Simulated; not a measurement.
# The vacancy V_Al in SrAl2S4 (Cccm) at charge −2

Wanted: the geometry of V_Al at charge −2 in SrAl2S4 (Cccm), and the states that it brings. We take a cell of 56 host atoms with 1 Al taken out.

Calculated with an electronic-structure code; plane-wave PAW DFT, PBEsol; relaxation and single points of a defect supercell at fixed charge in a uniform background.

## 1. Starting point

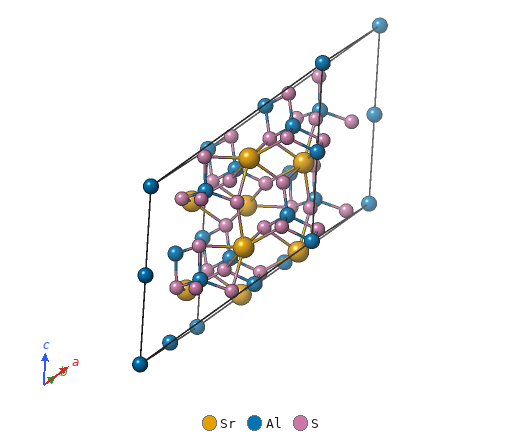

Start, viewed slightly off an axis; strontium orange, aluminium blue, sulfur pink. Bonds to atoms that aren't drawn are left out. Some periodic images of atoms are drawn too.

The cell holds 55 atoms: 8 Sr, 15 Al and 32 S. Cell: a = 14.695 Å, b = 11.978 Å, c = 11.937 Å, α = 75.8°, β = 52.2°, γ = 52.0°. It derives from SrAl2S4 (space group Cccm). Nearest the centre at fractional (0.619, 0.381, 0.620): S30 at 2.25 Å, S47 at 2.27 Å, S53 at 2.27 Å, S27 at 2.29 Å, Al13 at 2.95 Å, Al14 at 2.98 Å, S25 at 3.71 Å, Sr4 at 3.76 Å. The cell carries charge −2.

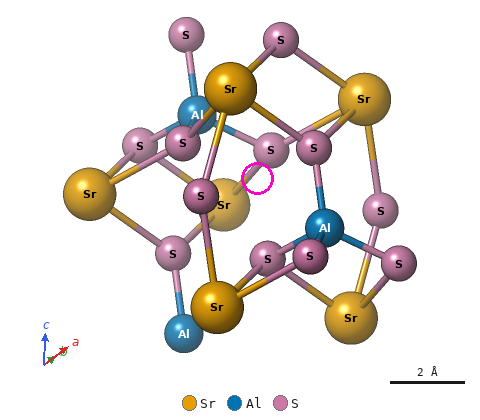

The atoms within 5 Å of the centre. A ring marks the centre wherever it is empty.

Screening for the image-charge correction: ε∞ = (5.15, 4.65, 4.64), ε0 = (9.32, 8.46, 7.92), computed on the host (DFPT, PBEsol).

The cell's shortest repeat is 11.8 Å.

The total moment is held at 1 μB.

## 2. Geometry, PBEsol

Random displacements of about 0.05 Å break the site symmetry at the start, so that the relaxation can reach a distorted minimum if there is one. Forces are taken at one point at (¼, ¼, ¼). The cell holds 2 electrons more than the neutral one, with a uniform background that keeps it neutral on the whole. The electron count is odd, so at least one spin is unpaired; this run locks the moment at 1 μB.

The input, qm2_M1.relax/input.yaml:

```yaml
crystal:
  lattice:
    - [0.0, 10.36681709, 10.41477452]
    - [5.91708563, 0.0, 10.41477452]
    - [5.91708563, 10.36681709, 0.0]
  atoms:
    - { symbol: Sr, position: [0.375, 0.875, 0.125] }
    - { symbol: Sr, position: [0.375, 0.875, 0.625] }
    - { symbol: Sr, position: [0.875, 0.375, 0.125] }
    - { symbol: Sr, position: [0.875, 0.375, 0.625] }
    - { symbol: Sr, position: [0.125, 0.625, 0.375] }
    - { symbol: Sr, position: [0.125, 0.625, 0.875] }
    - { symbol: Sr, position: [0.625, 0.125, 0.375] }
    - { symbol: Sr, position: [0.625, 0.125, 0.875] }
    - { symbol: Al, position: [0.11860939, 0.88139061, 0.11981368] }
    - { symbol: Al, position: [0.11860939, 0.88139061, 0.61981368] }
    - { symbol: Al, position: [0.61860939, 0.38139061, 0.11981368] }
    - { symbol: Al, position: [0.38139061, 0.61860939, 0.38018632] }
    - { symbol: Al, position: [0.38139061, 0.61860939, 0.88018632] }
    - { symbol: Al, position: [0.88139061, 0.11860939, 0.38018632] }
    - { symbol: Al, position: [0.88139061, 0.11860939, 0.88018632] }
    - { symbol: Al, position: [0.36981368, 0.13018632, 0.36860939] }
    - { symbol: Al, position: [0.36981368, 0.13018632, 0.86860939] }
    - { symbol: Al, position: [0.86981368, 0.63018632, 0.36860939] }
    - { symbol: Al, position: [0.86981368, 0.63018632, 0.86860939] }
    - { symbol: Al, position: [0.13018632, 0.36981368, 0.13139061] }
    - { symbol: Al, position: [0.13018632, 0.36981368, 0.63139061] }
    - { symbol: Al, position: [0.63018632, 0.86981368, 0.13139061] }
    - { symbol: Al, position: [0.63018632, 0.86981368, 0.63139061] }
    - { symbol: S, position: [0.32363615, 0.67636385, 0.09106717] }
    - { symbol: S, position: [0.32363615, 0.67636385, 0.59106717] }
    - { symbol: S, position: [0.82363615, 0.17636385, 0.09106717] }
    - { symbol: S, position: [0.82363615, 0.17636385, 0.59106717] }
    - { symbol: S, position: [0.17636385, 0.82363615, 0.40893283] }
    - { symbol: S, position: [0.17636385, 0.82363615, 0.90893283] }
    - { symbol: S, position: [0.67636385, 0.32363615, 0.40893283] }
    - { symbol: S, position: [0.67636385, 0.32363615, 0.90893283] }
    - { symbol: S, position: [0.34106717, 0.15893283, 0.07363615] }
    - { symbol: S, position: [0.34106717, 0.15893283, 0.57363615] }
    - { symbol: S, position: [0.84106717, 0.65893283, 0.07363615] }
    - { symbol: S, position: [0.84106717, 0.65893283, 0.57363615] }
    - { symbol: S, position: [0.15893283, 0.34106717, 0.42636385] }
    - { symbol: S, position: [0.15893283, 0.34106717, 0.92636385] }
    - { symbol: S, position: [0.65893283, 0.84106717, 0.42636385] }
    - { symbol: S, position: [0.65893283, 0.84106717, 0.92636385] }
    - { symbol: S, position: [0.41743096, 0.91743096, 0.33256904] }
    - { symbol: S, position: [0.41743096, 0.91743096, 0.83256904] }
    - { symbol: S, position: [0.91743096, 0.41743096, 0.33256904] }
    - { symbol: S, position: [0.91743096, 0.41743096, 0.83256904] }
    - { symbol: S, position: [0.08256904, 0.08256904, 0.16743096] }
    - { symbol: S, position: [0.08256904, 0.08256904, 0.66743096] }
    - { symbol: S, position: [0.58256904, 0.58256904, 0.16743096] }
    - { symbol: S, position: [0.58256904, 0.58256904, 0.66743096] }
    - { symbol: S, position: [0.08256904, 0.58256904, 0.16743096] }
    - { symbol: S, position: [0.08256904, 0.58256904, 0.66743096] }
    - { symbol: S, position: [0.58256904, 0.08256904, 0.16743096] }
    - { symbol: S, position: [0.58256904, 0.08256904, 0.66743096] }
    - { symbol: S, position: [0.41743096, 0.41743096, 0.33256904] }
    - { symbol: S, position: [0.41743096, 0.41743096, 0.83256904] }
    - { symbol: S, position: [0.91743096, 0.91743096, 0.33256904] }
    - { symbol: S, position: [0.91743096, 0.91743096, 0.83256904] }
  host:
    repeats: [1, 1, 1]
    atoms:
      - { symbol: Sr, position: [0.375, 0.875, 0.125] }
      - { symbol: Sr, position: [0.375, 0.875, 0.625] }
      # ... 54 more atoms of the perfect host
total_charge: -2
basis:
  ecutwfc: 420
  xc_grid: 2
hamiltonian:
  xc: pbesol
kpoints:
  mp_grid: { grid: [1, 1, 1], shift: [0.25, 0.25, 0.25] }
magnetization:
  spin_polarized: true
  initial_magnetization: 1
  spin_locking: { lock_magnetization: hard }
scf:
  occupations: { method: fixed }
  max_iter: 100
output:
  forces: true
  charged_corrections:
    epsilon: [5.15, 4.65, 4.64]
    static_epsilon: [9.32, 8.46, 7.92]
    defect_position: [0.619155, 0.380845, 0.62021]
relax:
  f_tol: 0.02
  max_steps: 80
  random_displacement: { amplitude: 0.05, seed: 4403 }
checkpoint:
  write: "../qm2_M1.relax.run"
  compress: false
  write_wavefunctions: true
  write_every: 100000
```

Launch:

```console
> dft run input.yaml --threads 8 --pin off --max-ram 22609MiB --backend cpu --events-out ev --progress --plain --runs-dir out
```

Numbers of over 12 decimals in the logs are rounded to 6 here.

What it wrote:

```text
[... repeated set-up lines and file paths are left out, and long positions are rounded to six places ...]
Engine: dft, aarch64-unknown-linux-gnu
Pseudopotentials: kind: paw
Pseudopotential: Sr, paw, valence charge 10, recommended cutoff 420 eV (normal), Sr.paw
Pseudopotential: Al, paw, valence charge 3, recommended cutoff 420 eV (normal), Al.paw
Pseudopotential: S, paw, valence charge 6, recommended cutoff 420 eV (normal), S.paw
Functional definition: PBEsol
  exchange = pbesol_x
  correlation = pbesol_c
Crystal: 55 atoms, lattice volume = 1277.713 Å³
Basis set: ecut = 420 eV, 24919 PW (Γ), exchange–correlation on 200×162×160 points (8 copies of the dense FFT grid, shifted against one another)
Bands: 215, of which v1, the nominal top of the filled ones, is band 160 counted from 1 (159 counted from 0)
Symmetry: 1 space group operations
k-points: 1
Non-local potential: Sr, projectors of the file, l = 0: 3, l = 1: 2, l = 2: 2
Non-local potential: Al, projectors of the file, l = 0: 2, l = 1: 2, l = 2: 1
Non-local potential: S, projectors of the file, l = 0: 2, l = 1: 2, l = 2: 2
PAW form: soft (Blöchl's): semilocal exchange-correlation on the pseudo side does not see the compensation charge
PAW frozen core: Sr, regenerated for the run's functional, and the local potential with it (the file was generated under x = pbe(κ = 0.804, μ = 0.219515), c = pbe(β = 0.066725))
PAW frozen core: Al, regenerated for the run's functional, and the local potential with it (the file was generated under x = pbe(κ = 0.804, μ = 0.219515), c = pbe(β = 0.066725))
PAW frozen core: S, regenerated for the run's functional, and the local potential with it (the file was generated under x = pbe(κ = 0.804, μ = 0.219515), c = pbe(β = 0.066725))
PAW one-centre angular grid: Sr, 110 points (default); XC on 64 Gauss nodes
PAW one-centre angular grid: Al, 110 points (default); XC on 64 Gauss nodes
PAW one-centre angular grid: S, 110 points (default); XC on 64 Gauss nodes
Initial density: superposition of atomic densities (chi_scale 0.1, normalization cell, long waves kept (reshape's long-wave potential 0.06 eV rms))
Starting moments: Σ|m| = 1 μB on 55 of 55 sites
Initial wavefunctions: pseudopotential atomic-orbital guess
Functional: x = pbesol(κ = 0.804, μ = 0.123457), c = pbesol(β = 0.046)
SCF iter   1: F=—  HF=-64196.859885 eV  |F-HF|=—  |Δ(HF+E_count)|=         —  Δρ=1.81e-2 (↑1.73e-2 ↓1.81e-2)  dr2=2.66e1  dr2_m=1.06e-1  M=1.000 μB ∫|m|=1.018 μB  β_m=0.30  ethr=3.10e-3  ⟨swp⟩=9.0  Hψ=1500  notcnv=0  defer=106
preconditioner: auto → Resta (q_TF=auto, 2.165 Å⁻¹)  ε∞=4.0  [insulator: Δε(μ)=0.033 eV  Ē_g=9.552 eV  n_scr=192 (ndim 8)  ℏωp=16.6 eV  f_vac=0.000  ε∞_Penn≈4.0]
spin=Collinear: Resta preconditioning applied to the charge; magnetization (m = ρ↑ − ρ↓) channel mixes plain (no charge-response kernel on spin).
SCF iter   2: F=—  HF=-64192.315811 eV  |F-HF|=—  |Δ(HF+E_count)|=    4.54e0  Δρ=1.38e-2 (↑1.25e-2 ↓1.38e-2)  dr2=1.48e1  dr2_m=1.10e-1  M=1.000 μB ∫|m|=1.097 μB  β_m=0.59  ethr=3.10e-3  ⟨swp⟩=3.5  Hψ=619  notcnv=0  defer=100
SCF iter   3: F=—  HF=-64188.956972 eV  |F-HF|=—  |Δ(HF+E_count)|=    3.36e0  Δρ=1.14e-2 (↑5.31e-3 ↓1.14e-2)  dr2=7.52e0  dr2_m=2.20e-1  M=1.000 μB ∫|m|=1.132 μB  β_m=0.56  ethr=3.10e-3  ⟨swp⟩=4.0  Hψ=663  notcnv=0  defer=106
SCF iter   4: F=—  HF=-64187.715397 eV  |F-HF|=—  |Δ(HF+E_count)|=    1.24e0  Δρ=8.41e-3 (↑1.97e-3 ↓8.41e-3)  dr2=3.26e0  dr2_m=1.75e-1  M=1.000 μB ∫|m|=1.158 μB  β_m=0.78  ethr=2.36e-3  ⟨swp⟩=3.0  Hψ=486  notcnv=0  defer=100
SCF iter   5: F=—  HF=-64187.316413 eV  |F-HF|=—  |Δ(HF+E_count)|=   3.99e-1  Δρ=5.96e-3 (↑9.42e-4 ↓5.96e-3)  dr2=1.61e0  dr2_m=9.89e-2  M=1.000 μB ∫|m|=1.117 μB  β_m=0.68  ethr=1.02e-3  ⟨swp⟩=3.0  Hψ=541  notcnv=0  defer=104
SCF iter   6: F=—  HF=-64187.298075 eV  |F-HF|=—  |Δ(HF+E_count)|=   1.83e-2  Δρ=5.04e-3 (↑5.71e-4 ↓5.04e-3)  dr2=1.18e0  dr2_m=6.66e-2  M=1.000 μB ∫|m|=1.111 μB  β_m=0.72  ethr=5.03e-4  ⟨swp⟩=2.5  Hψ=562  notcnv=0  defer=106
SCF iter   7: F=—  HF=-64187.228678 eV  |F-HF|=—  |Δ(HF+E_count)|=   6.94e-2  Δρ=1.97e-3 (↑3.18e-4 ↓1.97e-3)  dr2=1.63e-1  dr2_m=1.22e-2  M=1.000 μB ∫|m|=1.074 μB  β_m=0.63  ethr=3.69e-4  ⟨swp⟩=1.5  Hψ=339  notcnv=0  defer=105
SCF iter   8: F=—  HF=-64187.229599 eV  |F-HF|=—  |Δ(HF+E_count)|=   9.21e-4  Δρ=8.11e-4 (↑1.81e-4 ↓8.11e-4)  dr2=2.45e-2  dr2_m=1.65e-3  M=1.000 μB ∫|m|=1.072 μB  β_m=0.81  ethr=5.11e-5  ⟨swp⟩=2.0  Hψ=343  notcnv=0  defer=107
SCF iter   9: F=—  HF=-64187.235153 eV  |F-HF|=—  |Δ(HF+E_count)|=   5.55e-3  Δρ=3.63e-3 (↑1.48e-4 ↓3.63e-3)  dr2=5.68e-1  dr2_m=3.94e-2  M=1.000 μB ∫|m|=1.098 μB  β_m=0.65  ethr=7.67e-6  ⟨swp⟩=2.5  Hψ=451  notcnv=0  defer=107  recentre
SCF iter  10: F=—  HF=-64187.241843 eV  |F-HF|=—  |Δ(HF+E_count)|=   6.69e-3  Δρ=4.27e-3 (↑8.14e-5 ↓4.27e-3)  dr2=7.92e-1  dr2_m=5.28e-2  M=1.000 μB ∫|m|=1.107 μB  β_m=0.39  ethr=7.67e-6  ⟨swp⟩=3.0  Hψ=451  notcnv=0  defer=107
SCF iter  11: F=—  HF=-64187.232871 eV  |F-HF|=—  |Δ(HF+E_count)|=   8.97e-3  Δρ=7.85e-4 (↑4.12e-5 ↓7.85e-4)  dr2=2.61e-2  dr2_m=1.84e-3  M=1.000 μB ∫|m|=1.078 μB  β_m=0.33  ethr=7.67e-6  ⟨swp⟩=2.0  Hψ=404  notcnv=0  defer=107
SCF iter  12: F=—  HF=-64187.233367 eV  |F-HF|=—  |Δ(HF+E_count)|=   4.96e-4  Δρ=1.48e-3 (↑2.45e-5 ↓1.48e-3)  dr2=9.43e-2  dr2_m=6.49e-3  M=1.000 μB ∫|m|=1.081 μB  β_m=0.36  ethr=7.67e-6  ⟨swp⟩=1.0  Hψ=336  notcnv=0  defer=107  recentre
SCF iter  13: F=—  HF=-64187.234068 eV  |F-HF|=—  |Δ(HF+E_count)|=   7.01e-4  Δρ=2.34e-3 (↑2.56e-5 ↓2.34e-3)  dr2=2.42e-1  dr2_m=1.60e-2  M=1.000 μB ∫|m|=1.086 μB  β_m=0.27  ethr=7.67e-6  ⟨swp⟩=1.0  Hψ=336  notcnv=0  defer=106
SCF iter  14: F=—  HF=-64187.233588 eV  |F-HF|=—  |Δ(HF+E_count)|=   4.80e-4  Δρ=1.77e-3 (↑1.31e-5 ↓1.77e-3)  dr2=1.35e-1  dr2_m=9.17e-3  M=1.000 μB ∫|m|=1.083 μB  β_m=0.64  ethr=7.67e-6  ⟨swp⟩=1.0  Hψ=336  notcnv=0  defer=101
SCF iter  15: F=—  HF=-64187.233385 eV  |F-HF|=—  |Δ(HF+E_count)|=   2.03e-4  Δρ=1.10e-3 (↑6.31e-6 ↓1.10e-3)  dr2=5.25e-2  dr2_m=3.57e-3  M=1.000 μB ∫|m|=1.081 μB  β_m=0.81  ethr=7.67e-6  ⟨swp⟩=1.0  Hψ=336  notcnv=0  defer=98
SCF iter  16: F=—  HF=-64187.233286 eV  |F-HF|=—  |Δ(HF+E_count)|=   9.84e-5  Δρ=5.99e-4 (↑7.45e-6 ↓5.99e-4)  dr2=1.57e-2  dr2_m=1.04e-3  M=1.000 μB ∫|m|=1.081 μB  β_m=0.47  ethr=7.67e-6  ⟨swp⟩=1.0  Hψ=336  notcnv=0  defer=98
SCF iter  17: F=—  HF=-64187.233245 eV  |F-HF|=—  |Δ(HF+E_count)|=   4.16e-5  Δρ=1.42e-4 (↑2.90e-6 ↓1.42e-4)  dr2=6.78e-4  dr2_m=5.83e-5  M=1.000 μB ∫|m|=1.080 μB  β_m=0.73  ethr=4.91e-6  ⟨swp⟩=1.0  Hψ=336  notcnv=0  defer=97
[...]
relax step  11: F+E_penalty+E_count = -64188.77322381 eV  Δ(F+E_penalty+E_count) = -3.063e-3 eV  max|allowed force component| = 9.418e-2 eV/Å  Δτ_max = 0.0539 Å  (9 SCF iters, dr2 threshold 5.43e-6 eV, accepted)
relax step  12: F+E_penalty+E_count = -64188.77701485 eV  Δ(F+E_penalty+E_count) = -3.791e-3 eV  max|allowed force component| = 2.674e-2 eV/Å  Δτ_max = 0.0256 Å  (6 SCF iters, dr2 threshold 5.68e-6 eV, accepted)
relax step  13: F+E_penalty+E_count = -64188.77718368 eV  Δ(F+E_penalty+E_count) = -1.688e-4 eV  max|allowed force component| = 2.768e-2 eV/Å  Δτ_max = 0.0099 Å  (8 SCF iters, accepted)
SCF iter   1: F=—  HF=-64188.776250 eV  |F-HF|=—  |Δ(HF+E_count)|=         —  Δρ=9.13e-5 (↑8.02e-5 ↓9.13e-5)  dr2=3.46e-4  dr2_m=6.45e-6  M=1.000 μB ∫|m|=1.089 μB  β_m=0.30  ethr=1.68e-6  ⟨swp⟩=5.0  Hψ=798  notcnv=0  defer=107
SCF iter   2: F=—  HF=-64188.776216 eV  |F-HF|=—  |Δ(HF+E_count)|=   3.40e-5  Δρ=6.55e-5 (↑5.82e-5 ↓6.55e-5)  dr2=1.86e-4  dr2_m=2.98e-6  M=1.000 μB ∫|m|=1.089 μB  β_m=0.54  ethr=1.08e-7  ⟨swp⟩=1.5  Hψ=447  notcnv=0  defer=107
SCF iter   3: F=—  HF=-64188.776219 eV  |F-HF|=—  |Δ(HF+E_count)|=   2.48e-6  Δρ=1.27e-4 (↑2.85e-5 ↓1.27e-4)  dr2=6.50e-4  dr2_m=4.25e-5  M=1.000 μB ∫|m|=1.089 μB  β_m=0.42  ethr=5.83e-8  ⟨swp⟩=2.0  Hψ=591  notcnv=0  defer=98  recentre
SCF iter   4: F=—  HF=-64188.776202 eV  |F-HF|=—  |Δ(HF+E_count)|=   1.73e-5  Δρ=1.41e-5 (↑1.09e-5 ↓1.41e-5)  dr2=9.49e-6  dr2_m=2.63e-7  M=1.000 μB ∫|m|=1.089 μB  β_m=0.45  ethr=5.83e-8  ⟨swp⟩=2.0  Hψ=527  notcnv=0  defer=98
SCF iter   5: F=—  HF=-64188.777258 eV  |F-HF|=—  |Δ(HF+E_count)|=   1.06e-3  Δρ=4.92e-6 (↑4.27e-6 ↓4.92e-6)  dr2=1.08e-6  dr2_m=3.63e-8  M=1.000 μB ∫|m|=1.089 μB  β_m=0.63  ethr=2.97e-9  ⟨swp⟩=2.5  Hψ=612  notcnv=0  defer=98
SCF iter   6: F=—  HF=-64188.777258 eV  |F-HF|=—  |Δ(HF+E_count)|=   3.31e-8  Δρ=2.06e-6 (↑1.05e-6 ↓2.06e-6)  dr2=1.77e-7  dr2_m=1.16e-8  M=1.000 μB ∫|m|=1.089 μB  β_m=0.65  ethr=3.38e-10  ⟨swp⟩=2.0  Hψ=639  notcnv=0  defer=98
iter 7 did not close the SCF: its close was put off for a magnetic moment that had not settled (scf_convergence_deferred on its scf_iter line)
SCF iter   7: F=-64188.777258 eV  HF=-64188.777258 eV  |F-HF|=3.00e-9  |Δ(HF+E_count)|=   1.68e-8  Δρ=7.62e-7 (↑4.50e-7 ↓7.62e-7)  dr2=2.59e-8  dr2_m=1.44e-9  M=1.000 μB ∫|m|=1.089 μB  β_m=0.83  ethr=3.13e-11  ⟨swp⟩=3.5  Hψ=1070  notcnv=0
SCF iter   8: F=-64188.777258 eV  HF=-64188.777258 eV  |F-HF|=2.98e-10  |Δ(HF+E_count)|=   8.80e-9  Δρ=1.27e-7 (↑1.13e-7 ↓1.27e-7)  dr2=1.14e-9  dr2_m=1.05e-11  M=1.000 μB ∫|m|=1.089 μB  ethr=8.12e-12  ⟨swp⟩=2.0  Hψ=1081  notcnv=0
SCF 14 converged in 8 iterations: F = -64188.777258 eV  dr2 = 1.14e-9
relax step  14: F+E_penalty+E_count = -64188.77725787 eV  Δ(F+E_penalty+E_count) = -7.419e-5 eV  max|allowed force component| = 1.815e-2 eV/Å  Δτ_max = 0.0061 Å  (8 SCF iters, accepted)
NSCF: frozen V_eff on 1 k-points
the band table was solved once a step of the walk had ended and its energy, with any forces and stress, was formed, with the checks that follow a solve (2441 applications of the Hamiltonian). They found nothing against the state; [...]
SCF converged after 8 iterations
Stability checked in part: among states of this total moment the steps that led to this state did not find it unstable. No probe was made; neither looks for a lower state of another moment (fixed_total_moment; see scf.lower_state_search)
Magnetization: 1.0000 μB (160.0000 up, 159.0000 down)
Absolute magnetization: 1.0871 μB (∫|ρ↑−ρ↓|, with the PAW one-centre terms)
Spin contamination: 0.0025 ħ² per cell (⟨S²⟩ above its minimum at these occupations)
Per-site moments (μB) at R_I (Å): [(0.000348615, 1.234659), (0.000361676, 1.228245), (-5.743808210036827e-5, 1.215438), [... 52 left out ...]
Free energy (F): -64188.777258 eV
Harris-Foulkes:  -64188.777258 eV  (|F-HF|=2.98e-10)
Internal energy: -64188.777258 eV  (E = F + TS)
E sigma→0 (E₀):  -64188.777258 eV
Fermi energy:    5.002372 (↑ 4.881291, ↓ 5.002372) eV
--- Per-component energies (eV) ---
  E_band       = -1017.031646
  E_kinetic    = 5779.274561
  E_local      = -10371.201319  (includes V_loc(G=0)·N_el)
  E_nonlocal   = 2695.935949
  E_hartree    = 3000.404475
  E_xc         = -5076.739982
  E_vxc        = -4572.679916  (∫ρ·V_xc dr)
  E_paw        = -46673.425841  (= ΣΔE_a)
  E_vpaw       = -549.169690  (= ΣTr[D̂ρ^β])
  E_aug_tail   = 0.000002  (compensation charges beyond the density's cutoff)
  E_ewald      = -13546.369345
  E_core_change = 3.344242  (= ΣΔE_core)
  E_smearing   = -0.000000  (= −TS)
  E_closure    = 0.000000  (closes the sum)
  E_deformation_potential = -24.186415  (in the stress; not in F)
  Σ components = -64188.777258   (vs F -64188.777258, Δ=0.00e0)
--- Forces (eV/Å), atoms counted from 1 ---
  atom   1  Sr    -0.00317657    -0.00359753     0.00464794
  atom   2  Sr    -0.00128096     0.00036260     0.00333453
  [... 1 atom left out ...]
  atom   4  Sr     0.00278011    -0.00290994     0.00437498
  [... 3 atoms left out ...]
  atom   8  Sr     0.00259309    -0.00433448    -0.00287427
  [... 4 atoms left out ...]
  atom  13  Al    -0.00057603    -0.00156386    -0.00038168
  atom  14  Al     0.00301499    -0.00824223     0.00130223
  [... 10 atoms left out ...]
  atom  25  S      0.00185847     0.00229537     0.00015731
  [... 1 atom left out ...]
  atom  27  S     -0.00947750     0.00734736     0.00005774
  [... 2 atoms left out ...]
  atom  30  S     -0.00067307    -0.01814846     0.00934183
  [... 11 atoms left out ...]
  atom  42  S      0.00149303    -0.00007483    -0.00338510
  [... 4 atoms left out ...]
  atom  47  S     -0.00048649    -0.00021437     0.00049516
  [... 5 atoms left out ...]
  atom  53  S      0.00118122     0.00063244    -0.00056968
  [... 2 atoms left out ...]
  max |Σ_I F_I| component: 1.66e-5 eV/Å
--- Charged-cell corrections in eV (Makov–Payne, q = -2.000 e, ε = [9.320, 8.460, 7.920]) ---
  F (periodic)     = -64188.777258  (uncorrected; the corrections below are reported, never added to it)
  E_corr1          = +0.892876  (monopole, q²α_M/2ε̄L, of the cell on which ε is isotropic)
  F Makov-Payne    = -64187.884382  (F + E_corr1; no measured alignment; for a localised charge, not one spread in a band: unchecked)
  no potential alignment in this run, which stands beside a crystal: run the host's input off dft write-host-input, and read the two finished runs by dft place-levels (neither reads a slab, a wire or a sheet, whose cell leaves a vacuum)
--- Band table (eV) ---
  k-point 0 ↑: bands = ["-29.3892", "-29.3495", "-29.2575", "-29.2352", [... 207 left out ...] "10.4955", "10.5553", "10.5739", "10.6056"]
  k-point 0 ↓: bands = ["-29.3887", "-29.3493", "-29.2553", "-29.2351", [... 207 left out ...] "10.5039", "10.5611", "10.5806", "10.6131"]
--- Relaxed structure (14 steps of the walk, 13 accepted, 0 SCFs on fresh bases) ---
  F+E_penalty+E_count = -64188.77725787 eV   max|allowed force component| = 1.815e-2 eV/Å
  atoms:
    - { symbol: Sr, position: [0.380599, 0.870003, 0.119503] }
    - { symbol: Sr, position: [0.372553, 0.869316, 0.625582] }
    [... 1 atom left out ...]
    - { symbol: Sr, position: [0.864383, 0.370378, 0.625480] }
    [... 3 atoms left out ...]
    - { symbol: Sr, position: [0.627688, 0.137207, 0.862089] }
    [... 4 atoms left out ...]
    - { symbol: Al, position: [0.382651, 0.615216, 0.874698] }
    - { symbol: Al, position: [0.882446, 0.120311, 0.394999] }
    [... 10 atoms left out ...]
    - { symbol: S, position: [0.294558, 0.704900, 0.597905] }
    [... 1 atom left out ...]
    - { symbol: S, position: [0.875708, 0.124098, 0.586560] }
    [... 2 atoms left out ...]
    - { symbol: S, position: [0.688973, 0.315820, 0.415104] }
    [... 11 atoms left out ...]
    - { symbol: S, position: [0.921978, 0.415179, 0.329490] }
    [... 4 atoms left out ...]
    - { symbol: S, position: [0.576866, 0.582463, 0.664523] }
    [... 5 atoms left out ...]
    - { symbol: S, position: [0.403510, 0.424272, 0.844335] }
    [... 2 atoms left out ...]
```

The job ended after 3.5 min (8 threads of Arm Neoverse V2, shared host; peak memory 3.2 GiB).

[end of part 1 of 2]

[Logs are printed without paths, hosts, clocks, repeated set-up lines and the standing remarks that a program may print on its own settings, such as how far it seeks lower states.]

[Hosts, paths, dates, database ids (printed as entryN), source tags and the programs' standing remarks are cut or masked in the printed files.]

[A defect's name tells the site on which it was built; relaxed atoms can leave that site.]

[For some hosts the program warned that the k-mesh of the response run may be too coarse for force constants and the static dielectric constant; such warnings are not shown here.]
